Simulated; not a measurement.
# AsH3 (singlet): correlated methods under varied settings

Aim: run AsH3 (singlet) at one geometry under a spread of methods and options, and see what each costs and gives.

Computed with an electronic-structure code, Gaussian basis. Level: the settings change from run to run.

9 further runs of the same task are left out: 3 that didn't finish, 6 set aside as unsound or not needed.

## (1) What is computed

The geometry is a PBE0/def2-TZVP stationary point (not a proven minimum). No spin-orbit coupling is included. The filled d shell of As may be among the frozen orbitals whatever the setting's name suggests; the logs give the count.

4 atoms, charge 0, spin multiplicity 1.

Atoms are counted from 1 here; the program's logs count them from 0.

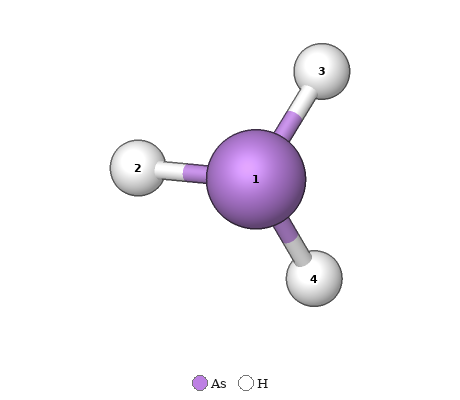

The structure; arsenic purple, hydrogen white; atoms are numbered from 1 in the order of the file.

## (2) MP2 on RHF/6-31G

Input file in.yaml:

```yaml
crystal:
  periodic: [false, false, false]
  atoms:
    - {symbol: As, position_ang: [0.000180, 0.000018, -0.032875]}
    - {symbol: H, position_ang: [1.259297, 0.013995, 0.821503]}
    - {symbol: H, position_ang: [-0.648855, 1.086822, 0.811601]}
    - {symbol: H, position_ang: [-0.623856, -1.102121, 0.810570]}
basis:
  gaussian: {orbitals: 6-31G}
magnetization: {spin_polarized: false}
correlation: {method: mp2, electrons: outside_noble_gas}
scf: {lower_state_search: off}
```

Started as:

```bash
dft run in.yaml --threads 1 --pin off --events-out ev --progress --plain --max-ram 2393MiB
```

The log of the run:

```text
Functional definition: HF
  name "HF"
  cite "Fock, Z. Phys. 61, 126 (1930) doi:10.1007/BF01340294"
  parent pbe
  exchange = exact_x
  correlation = 0
these checks for a lower state are left out or cut short: stability, starts, cluster_reference, orbital_swaps, neighbouring_geometries, increment
346 factors; integrals over basis functions are off by at most 3.3e-4 eV
mean field evaluation 1: about -60832.2028 eV, gradient 8.2e0 eV
mean field evaluation 2: about -60832.2411 eV, gradient 8.3e0 eV
mean field evaluation 4: about -60832.5959 eV, gradient 4.1e-1 eV
mean field evaluation 8: about -60832.5969 eV, gradient 4.4e-4 eV
mean field -60832.59692094 eV, -2235.5567030293 hartree, gradient 2.4e-6 eV, S^2 0.000000; 0 other end points of the search recorded, 0 dependent functions left out
14 core orbitals not correlated: weight in the atoms' cores, before any rotation towards them, 0.999 or more for the frozen orbitals, at most 0.000 for the correlated occupied ones
reference -60832.59692094 eV, -2235.5567030293 hartree; 4, 4 occupied and 17, 17 virtual orbitals, 346 factors
second order -1.73569974 eV of doubles, -0.00000000 eV of singles
Total energy: -60834.33262067 eV, -2235.6204888181 hartree
Checks for a lower state left out: stability, starts, cluster_reference, orbital_swaps, neighbouring_geometries, increment
```

It took 0.27 s on 1 thread of Arm Neoverse V1, shared host.

## (3) BCCD/6-31G*

in.yaml, as its differences from that of step 2:

```diff
@@ -8,5 +8,6 @@
 basis:
-  gaussian: {orbitals: 6-31G}
+  gaussian: {orbitals: "6-31G*"}
 magnetization: {spin_polarized: false}
-correlation: {method: mp2, electrons: outside_noble_gas}
-scf: {lower_state_search: off}
+hamiltonian: {xc: {name: PBE}}
+correlation: {method: bccd, electrons: outside_noble_gas, diis_vectors: 4}
+scf: {lower_state_search: full}
```

The command is unchanged.

The log of the run:

```text
Functional definition: PBE
  name "PBE"
  cite "Perdew, Burke & Ernzerhof, Phys. Rev. Lett. 77, 3865 (1996) doi:10.1103/PhysRevLett.77.3865"
  parent pbe
  parameter kappa = 0.804
  parameter beta = 0.06672455060314922
  exchange = pbe_x(kappa = kappa, mu = beta*pi^2/3)
  correlation = pbe_c(beta = beta)
427 factors; integrals over basis functions are off by at most 5.0e-4 eV
mean field evaluation 1: about -60872.3027 eV, gradient 1.2e1 eV
mean field evaluation 2: about -60872.2987 eV, gradient 1.2e1 eV
mean field evaluation 4: about -60872.6538 eV, gradient 3.7e-1 eV
mean field evaluation 8: about -60872.6534 eV, gradient 8.4e-3 eV
mean field -60872.65337275 eV, -2237.0287504823 hartree, gradient 3.3e-6 eV, S^2 0.000000; 0 other end points of the search recorded, 0 dependent functions left out
14 core orbitals not correlated: weight in the atoms' cores, before any rotation towards them, 0.999 or more for the frozen orbitals, at most 0.000 for the correlated occupied ones
reference -60834.02614867 eV, -2235.6092261798 hartree; 4, 4 occupied and 23, 23 virtual orbitals, 427 factors
second order -2.93361922 eV of doubles, -0.19517543 eV of singles
cycle   1  -3.52412707 eV  change   -4.0e-1 eV  update   5.3e-2
cycle   2  -3.68070703 eV  change   -1.6e-1 eV  update   1.8e-2
cycle   3  -3.70536456 eV  change   -2.5e-2 eV  update   5.0e-3
cycle   4  -3.70509125 eV  change    2.7e-4 eV  update   1.2e-3
cycle   5  -3.70519991 eV  change   -1.1e-4 eV  update   3.2e-4
cycle   6  -3.70519364 eV  change    6.3e-6 eV  update   7.2e-5
cycle   7  -3.70522022 eV  change   -2.7e-5 eV  update   2.5e-5
cycle   8  -3.70521789 eV  change    2.3e-6 eV  update   6.8e-6
Total energy: -60837.73136656 eV, -2235.7453904258 hartree
```

Run time: 1 s. Hardware: 1 thread of Arm Neoverse V1, shared host.

From the report: correlation -3.7052 eV; largest double amplitude 0.05.

## (4) BCCD(T) on RHF/cc-pVDZ

in.yaml, as its differences from that of step 3:

```diff
@@ -8,6 +8,5 @@
 basis:
-  gaussian: {orbitals: "6-31G*"}
+  gaussian: {orbitals: cc-pVDZ}
 magnetization: {spin_polarized: false}
-hamiltonian: {xc: {name: PBE}}
-correlation: {method: bccd, electrons: outside_noble_gas, diis_vectors: 4}
-scf: {lower_state_search: full}
+correlation: {method: bccd_t, electrons: outside_noble_gas}
+output: {forces: true}
```

Same command.

The log of the run:

```text
Functional definition: HF
  name "HF"
  cite "Fock, Z. Phys. 61, 126 (1930) doi:10.1007/BF01340294"
  parent pbe
  exchange = exact_x
  correlation = 0
458 factors; integrals over basis functions are off by at most 1.1e-3 eV
mean field evaluation 1: about -60841.4827 eV, gradient 8.4e0 eV
mean field evaluation 2: about -60841.4849 eV, gradient 8.4e0 eV
mean field evaluation 4: about -60841.8981 eV, gradient 5.0e-1 eV
mean field evaluation 8: about -60841.8999 eV, gradient 1.4e-6 eV
mean field -60841.89992871 eV, -2235.8985822591 hartree, gradient 3.6e-6 eV, S^2 0.000000; 0 other end points of the search recorded, 0 dependent functions left out
14 core orbitals not correlated: weight in the atoms' cores, before any rotation towards them, 1.000 or more for the frozen orbitals, at most 0.000 for the correlated occupied ones
reference -60841.89992871 eV, -2235.8985822591 hartree; 4, 4 occupied and 24, 24 virtual orbitals, 458 factors
second order -3.38149707 eV of doubles, -0.00000000 eV of singles
cycle   1  -3.94082250 eV  change   -5.6e-1 eV  update   5.5e-2
cycle   2  -4.13184493 eV  change   -1.9e-1 eV  update   2.0e-2
cycle   3  -4.13856892 eV  change   -6.7e-3 eV  update   4.9e-3
cycle   4  -4.13709082 eV  change    1.5e-3 eV  update   1.5e-3
cycle   5  -4.13669743 eV  change    3.9e-4 eV  update   4.7e-4
cycle   6  -4.13657847 eV  change    1.2e-4 eV  update   1.1e-4
cycle   7  -4.13661872 eV  change   -4.0e-5 eV  update   2.8e-5
cycle   8  -4.13661536 eV  change    3.4e-6 eV  update   7.8e-6
perturbative correction -0.09221955 eV, -0.0033890059 hartree
the calculation of the forces begins
mean field evaluation 16: about -60841.8971 eV, gradient 2.9e-2 eV
Total energy: -60846.12876362 eV, -2236.0539890756 hartree
Atom 0 at     0.000180     0.000018    -0.032875 Å, force     0.000763     0.000073    -0.136396 eV/Å
Atom 1 at     1.259297     0.013995     0.821503 Å, force     0.133264     0.001500     0.046193 eV/Å
Atom 2 at    -0.648855     1.086822     0.811601 Å, force    -0.068334     0.114854     0.045156 eV/Å
Atom 3 at    -0.623856    -1.102121     0.810570 Å, force    -0.065693    -0.116427     0.045047 eV/Å
Dipole moment:    -0.000418    -0.000041     0.076068 e Å
```

Wall time 1.1 s (1 thread of Arm Neoverse V1, shared host).

From the report: correlation -4.2288 eV; largest double amplitude 0.05.

## (5) CCSD(T) on RHF/6-31G

in.yaml, as its differences from that of step 4:

```diff
@@ -8,5 +8,5 @@
 basis:
-  gaussian: {orbitals: cc-pVDZ}
+  gaussian: {orbitals: 6-31G}
 magnetization: {spin_polarized: false}
-correlation: {method: bccd_t, electrons: outside_noble_gas}
-output: {forces: true}
+correlation: {method: ccsd_t, electrons: outside_noble_gas}
+scf: {omitted_lower_state_checks: [cluster_reference]}
```

Same command.

The log of the run:

```text
Functional definition: HF
  name "HF"
  cite "Fock, Z. Phys. 61, 126 (1930) doi:10.1007/BF01340294"
  parent pbe
  exchange = exact_x
  correlation = 0
these checks for a lower state are left out or cut short: cluster_reference
346 factors; integrals over basis functions are off by at most 3.3e-4 eV
mean field evaluation 1: about -60832.2028 eV, gradient 8.2e0 eV
mean field evaluation 2: about -60832.2411 eV, gradient 8.3e0 eV
mean field evaluation 4: about -60832.5959 eV, gradient 4.1e-1 eV
mean field evaluation 8: about -60832.5969 eV, gradient 4.4e-4 eV
mean field -60832.59692094 eV, -2235.5567030293 hartree, gradient 2.4e-6 eV, S^2 0.000000; 0 other end points of the search recorded, 0 dependent functions left out
14 core orbitals not correlated: weight in the atoms' cores, before any rotation towards them, 0.999 or more for the frozen orbitals, at most 0.000 for the correlated occupied ones
reference -60832.59692094 eV, -2235.5567030293 hartree; 4, 4 occupied and 17, 17 virtual orbitals, 346 factors
second order -1.73569974 eV of doubles, -0.00000000 eV of singles
cycle   1  -2.13845090 eV  change   -4.0e-1 eV  update   5.4e-2
cycle   2  -2.33570726 eV  change   -2.0e-1 eV  update   2.2e-2
cycle   3  -2.34010402 eV  change   -4.4e-3 eV  update   4.3e-3
cycle   4  -2.34118580 eV  change   -1.1e-3 eV  update   1.0e-3
cycle   5  -2.34090626 eV  change    2.8e-4 eV  update   2.7e-4
cycle   6  -2.34089777 eV  change    8.5e-6 eV  update   7.5e-5
cycle   7  -2.34092371 eV  change   -2.6e-5 eV  update   1.4e-5
cycle   8  -2.34091570 eV  change    8.0e-6 eV  update   2.4e-6
perturbative correction -0.02424591 eV, -0.0008910208 hartree
Total energy: -60834.96208255 eV, -2235.6436211154 hartree
Checks for a lower state left out: cluster_reference
```

It took 0.4 s on 1 thread of Arm Neoverse V1, shared host.

From the report: correlation -2.3652 eV; T1 0.008; largest double amplitude 0.06.

## (6) BCCD/cc-pVDZ

Input file in.yaml:

```yaml
crystal:
  periodic: [false, false, false]
  atoms:
    - {symbol: As, position_ang: [0.000180, 0.000018, -0.032875]}
    - {symbol: H, position_ang: [1.259297, 0.013995, 0.821503]}
    - {symbol: H, position_ang: [-0.648855, 1.086822, 0.811601]}
    - {symbol: H, position_ang: [-0.623856, -1.102121, 0.810570]}
basis:
  gaussian: {orbitals: cc-pVDZ}
magnetization: {spin_polarized: true, initial_magnetization: 0}
hamiltonian: {xc: {name: PBE}, pseudopotentials: {relativity: scalar}}
correlation: {method: bccd, electrons: outside_noble_gas}
```

The command is unchanged.

The log of the run:

```text
Functional definition: PBE
  name "PBE"
  cite "Perdew, Burke & Ernzerhof, Phys. Rev. Lett. 77, 3865 (1996) doi:10.1103/PhysRevLett.77.3865"
  parent pbe
  parameter kappa = 0.804
  parameter beta = 0.06672455060314922
  exchange = pbe_x(kappa = kappa, mu = beta*pi^2/3)
  correlation = pbe_c(beta = beta)
459 factors; integrals over basis functions are off by at most 1.1e-3 eV
mean field evaluation 1: about -61407.1634 eV, gradient 6.6e0 eV
mean field evaluation 2: about -61407.1618 eV, gradient 6.6e0 eV
mean field evaluation 4: about -61407.5367 eV, gradient 7.2e-1 eV
mean field evaluation 8: about -61407.5407 eV, gradient 9.7e-4 eV
mean field -61407.54067424 eV, -2256.6854962523 hartree, gradient 3.7e-7 eV, S^2 0.000000; 0 other end points of the search recorded, 0 dependent functions left out
14 core orbitals not correlated: weight in the atoms' cores, before any rotation towards them, 0.999 or more for the frozen orbitals, at most 0.000 for the correlated occupied ones
reference -61369.41656565 eV, -2255.2844611032 hartree; 4, 4 occupied and 24, 24 virtual orbitals, 459 factors
second order -3.55677285 eV of doubles, -0.19626969 eV of singles
cycle   1  -4.21956542 eV  change   -4.7e-1 eV  update   5.0e-2
cycle   2  -4.37857560 eV  change   -1.6e-1 eV  update   1.6e-2
cycle   3  -4.39567536 eV  change   -1.7e-2 eV  update   4.0e-3
cycle   4  -4.39568728 eV  change   -1.2e-5 eV  update   1.0e-3
cycle   5  -4.39564976 eV  change    3.8e-5 eV  update   2.7e-4
cycle   6  -4.39563099 eV  change    1.9e-5 eV  update   6.6e-5
cycle   7  -4.39565609 eV  change   -2.5e-5 eV  update   2.2e-5
cycle   8  -4.39565548 eV  change    6.1e-7 eV  update   6.6e-6
Total energy: -61373.81222113 eV, -2255.4459984625 hartree
Relativity: scalar
```

Wall time 1.5 s (1 thread of Arm Neoverse V1, shared host).

From the report: ⟨S²⟩ of the determinant 0.000 (pure singlet: 0.00); correlation -4.3957 eV; largest double amplitude 0.05.

## (7) MP2 on RHF/6-31G

Input file in.yaml:

```yaml
crystal:
  periodic: [false, false, false]
  atoms:
    - {symbol: As, position_ang: [0.000180, 0.000018, -0.032875]}
    - {symbol: H, position_ang: [1.259297, 0.013995, 0.821503]}
    - {symbol: H, position_ang: [-0.648855, 1.086822, 0.811601]}
    - {symbol: H, position_ang: [-0.623856, -1.102121, 0.810570]}
basis:
  gaussian: {orbitals: 6-31G}
magnetization: {spin_polarized: false}
correlation: {method: mp2, electrons: outside_noble_gas}
scf: {lower_state_search: light}
```

Same command.

The log of the run:

```text
Functional definition: HF
  name "HF"
  cite "Fock, Z. Phys. 61, 126 (1930) doi:10.1007/BF01340294"
  parent pbe
  exchange = exact_x
  correlation = 0
346 factors; integrals over basis functions are off by at most 3.3e-4 eV
mean field evaluation 1: about -60832.2028 eV, gradient 8.2e0 eV
mean field evaluation 2: about -60832.2411 eV, gradient 8.3e0 eV
mean field evaluation 4: about -60832.5959 eV, gradient 4.1e-1 eV
mean field evaluation 8: about -60832.5969 eV, gradient 4.4e-4 eV
mean field -60832.59692094 eV, -2235.5567030293 hartree, gradient 2.4e-6 eV, S^2 0.000000; 0 other end points of the search recorded, 0 dependent functions left out
14 core orbitals not correlated: weight in the atoms' cores, before any rotation towards them, 0.999 or more for the frozen orbitals, at most 0.000 for the correlated occupied ones
reference -60832.59692094 eV, -2235.5567030293 hartree; 4, 4 occupied and 17, 17 virtual orbitals, 346 factors
second order -1.73569974 eV of doubles, -0.00000000 eV of singles
Total energy: -60834.33262067 eV, -2235.6204888181 hartree
```

It took 0.34 s on 1 thread of Arm Neoverse V1, shared host.

## (8) CCSD on RHF/def2-TZVP

in.yaml, as its differences from that of step 7:

```diff
@@ -8,5 +8,5 @@
 basis:
-  gaussian: {orbitals: 6-31G}
+  gaussian: {orbitals: def2-TZVP}
 magnetization: {spin_polarized: false}
-correlation: {method: mp2, electrons: outside_noble_gas}
-scf: {lower_state_search: light}
+correlation: {method: ccsd, electrons: valence}
+scf: {lower_state_search: off}
```

The command is unchanged.

The log of the run:

```text
Functional definition: HF
  name "HF"
  cite "Fock, Z. Phys. 61, 126 (1930) doi:10.1007/BF01340294"
  parent pbe
  exchange = exact_x
  correlation = 0
these checks for a lower state are left out or cut short: stability, starts, cluster_reference, orbital_swaps, neighbouring_geometries, increment
474 factors; integrals over basis functions are off by at most 8.6e-4 eV
mean field evaluation 1: about -60842.2489 eV, gradient 8.7e0 eV
mean field evaluation 2: about -60842.2899 eV, gradient 8.8e0 eV
mean field evaluation 4: about -60842.7669 eV, gradient 6.6e-1 eV
mean field evaluation 8: about -60842.7701 eV, gradient 1.3e-3 eV
mean field -60842.77005162 eV, -2235.9305586864 hartree, gradient 9.8e-7 eV, S^2 0.000000; 0 other end points of the search recorded, 0 dependent functions left out
9 core orbitals not correlated: weight in the atoms' cores, before any rotation towards them, 1.000 or more for the frozen orbitals, at most 0.000 for the correlated occupied ones
reference -60842.77005162 eV, -2235.9305586864 hartree; 9, 9 occupied and 48, 48 virtual orbitals, 474 factors
second order -7.52370722 eV of doubles, -0.00000000 eV of singles
cycle   1  -7.73262650 eV  change   -2.1e-1 eV  update   6.9e-2
cycle   2  -8.03679666 eV  change   -3.0e-1 eV  update   2.2e-2
cycle   3  -8.04836463 eV  change   -1.2e-2 eV  update   8.6e-3
cycle   4  -8.04796650 eV  change    4.0e-4 eV  update   2.5e-3
cycle   5  -8.04739441 eV  change    5.7e-4 eV  update   6.1e-4
cycle   6  -8.04718776 eV  change    2.1e-4 eV  update   2.1e-4
cycle   7  -8.04721735 eV  change   -3.0e-5 eV  update   5.9e-5
cycle   8  -8.04723448 eV  change   -1.7e-5 eV  update   1.7e-5
Total energy: -60850.81728610 eV, -2236.2262890989 hartree
Checks for a lower state left out: stability, starts, cluster_reference, orbital_swaps, neighbouring_geometries, increment
```

Wall time 0.76 s (1 thread of Arm Neoverse V1, shared host).

From the report: correlation -8.0472 eV; T1 0.012; largest double amplitude 0.05.

## (9) HF/cc-pVDZ

in.yaml, as its differences from that of step 8:

```diff
@@ -8,5 +8,5 @@
 basis:
-  gaussian: {orbitals: def2-TZVP}
-magnetization: {spin_polarized: false}
-correlation: {method: ccsd, electrons: valence}
-scf: {lower_state_search: off}
+  gaussian: {orbitals: cc-pVDZ}
+magnetization: {spin_polarized: true, initial_magnetization: 0}
+hamiltonian: {xc: hf}
+output: {orbitals: {seedname: orbitals}}
```

The command is unchanged.

The log of the run:

```text
Functional definition: HF
  name "HF"
  cite "Fock, Z. Phys. 61, 126 (1930) doi:10.1007/BF01340294"
  parent pbe
  exchange = exact_x
  correlation = 0
458 factors; integrals over basis functions are off by at most 1.1e-3 eV
mean field evaluation 1: about -60841.4827 eV, gradient 5.9e0 eV
mean field evaluation 2: about -60841.4849 eV, gradient 5.9e0 eV
mean field evaluation 4: about -60841.8985 eV, gradient 3.6e-1 eV
mean field evaluation 8: about -60841.8999 eV, gradient 2.4e-5 eV
mean field -60841.89992871 eV, -2235.8985822591 hartree, gradient 2.4e-5 eV, S^2 0.000000; 0 other end points of the search recorded, 0 dependent functions left out
reference -60841.89992871 eV, -2235.8985822591 hartree; 18, 18 occupied and 24, 24 virtual orbitals, 458 factors
Total energy: -60841.89992871 eV, -2235.8985822591 hartree
```

It took 0.45 s on 1 thread of Arm Neoverse V1, shared host.

From the report: ⟨S²⟩ of the determinant 0.000 (pure singlet: 0.00).

## (10) BCCD(T)/6-31G

in.yaml, as its differences from that of step 9:

```diff
@@ -8,5 +8,6 @@
 basis:
-  gaussian: {orbitals: cc-pVDZ}
+  gaussian: {orbitals: 6-31G}
 magnetization: {spin_polarized: true, initial_magnetization: 0}
-hamiltonian: {xc: hf}
-output: {orbitals: {seedname: orbitals}}
+hamiltonian: {xc: {name: PBE}}
+correlation: {method: bccd_t, electrons: outside_noble_gas}
+accuracy: high
```

Launched as before.

The log of the run:

```text
Functional definition: PBE
  name "PBE"
  cite "Perdew, Burke & Ernzerhof, Phys. Rev. Lett. 77, 3865 (1996) doi:10.1103/PhysRevLett.77.3865"
  parent pbe
  parameter kappa = 0.804
  parameter beta = 0.06672455060314922
  exchange = pbe_x(kappa = kappa, mu = beta*pi^2/3)
  correlation = pbe_c(beta = beta)
599 factors; integrals over basis functions are off by at most 3.9e-9 eV
mean field evaluation 1: about -60869.9556 eV, gradient 6.4e0 eV
mean field evaluation 2: about -60869.9430 eV, gradient 6.4e0 eV
mean field evaluation 4: about -60870.1830 eV, gradient 1.3e0 eV
mean field evaluation 8: about -60870.1930 eV, gradient 1.8e-3 eV
mean field evaluation 16: about -60870.1930 eV, gradient 4.4e-8 eV
mean field -60870.19304764 eV, -2236.9383352020 hartree, gradient 4.4e-8 eV, S^2 0.000000; 0 other end points of the search recorded, 0 dependent functions left out
14 core orbitals not correlated: weight in the atoms' cores, before any rotation towards them, 0.999 or more for the frozen orbitals, at most 0.000 for the correlated occupied ones
reference -60832.26599258 eV, -2235.5445416365 hartree; 4, 4 occupied and 17, 17 virtual orbitals, 599 factors
second order -1.82028127 eV of doubles, -0.17645351 eV of singles
cycle   1  -2.36781927 eV  change   -3.8e-1 eV  update   5.1e-2
cycle   2  -2.53476930 eV  change   -1.7e-1 eV  update   1.9e-2
cycle   3  -2.54643612 eV  change   -1.2e-2 eV  update   3.8e-3
cycle   4  -2.54686496 eV  change   -4.3e-4 eV  update   1.1e-3
cycle   5  -2.54705677 eV  change   -1.9e-4 eV  update   2.8e-4
cycle   6  -2.54708039 eV  change   -2.4e-5 eV  update   6.3e-5
cycle   7  -2.54709408 eV  change   -1.4e-5 eV  update   1.4e-5
cycle   8  -2.54709464 eV  change   -5.6e-7 eV  update   2.7e-6
cycle   9  -2.54709455 eV  change    8.6e-8 eV  update   6.5e-7
cycle  10  -2.54709459 eV  change   -3.5e-8 eV  update   1.8e-7
cycle  11  -2.54709459 eV  change   -2.5e-9 eV  update   4.4e-8
cycle  12  -2.54709458 eV  change    1.3e-8 eV  update   1.9e-8
cycle  13  -2.54709458 eV  change    2.6e-9 eV  update   1.2e-8
cycle  14  -2.54709466 eV  change   -8.4e-8 eV  update   6.2e-8
cycle  15  -2.54709469 eV  change   -3.0e-8 eV  update   2.3e-8
cycle  16  -2.54709469 eV  change   -1.5e-9 eV  update   4.5e-9
cycle  17  -2.54709469 eV  change   5.2e-10 eV  update   1.2e-9
cycle  18  -2.54709469 eV  change  -1.2e-10 eV  update  2.9e-10
perturbative correction -0.02440660 eV, -0.0008969259 hartree
Total energy: -60834.83749387 eV, -2235.6390425658 hartree
```

It took 2.9 s on 1 thread of Arm Neoverse V1, shared host.

From the report: ⟨S²⟩ of the determinant 0.000 (pure singlet: 0.00); correlation -2.5715 eV; largest double amplitude 0.06.

## (11) All runs side by side

Where basis and cores are those of an earlier FCI/6-31G run (-60834.9692 eV), and the state is the same kind, the miss against it is given.

```tsv
level	correlated	functions	energy (eV)	from FCI (meV)	time
MP2 on RHF/6-31G	outside noble gas	35	-60834.3326	636.5	0.27 s
BCCD/6-31G* (on PBE orbitals)	outside noble gas	41	-60837.7314		1 s
BCCD(T) on RHF/cc-pVDZ	outside noble gas	42	-60846.1288		1.1 s
CCSD(T) on RHF/6-31G	outside noble gas	35	-60834.9621	7.1	0.4 s
BCCD/cc-pVDZ (on PBE orbitals, relativity set)	outside noble gas	42	-61373.8122		1.5 s
MP2 on RHF/6-31G	outside noble gas	35	-60834.3326	636.5	0.34 s
CCSD on RHF/def2-TZVP	valence	66	-60850.8173		0.76 s
HF/cc-pVDZ		42	-60841.8999		0.45 s
BCCD(T)/6-31G (on PBE orbitals)	outside noble gas	35	-60834.8375	131.7	2.9 s
```

## (12) Summary of results

| quantity | value |
| --- | --- |
| runs | 9 |
| quickest | MP2 on RHF/6-31G, 0.27 s |
| slowest | BCCD(T)/6-31G (on PBE orbitals), 2.9 s |

Total energies in different bases, with other cores or another treatment of relativity can't be set against each other. BCCD(T)/6-31G (on PBE orbitals) took 11 times as long as MP2 on RHF/6-31G; the jobs differ in more than the method. Among the correlated runs with a miss given, it spans +7 to +637 meV. Cores frozen from Kohn-Sham orbitals shift the total energy.
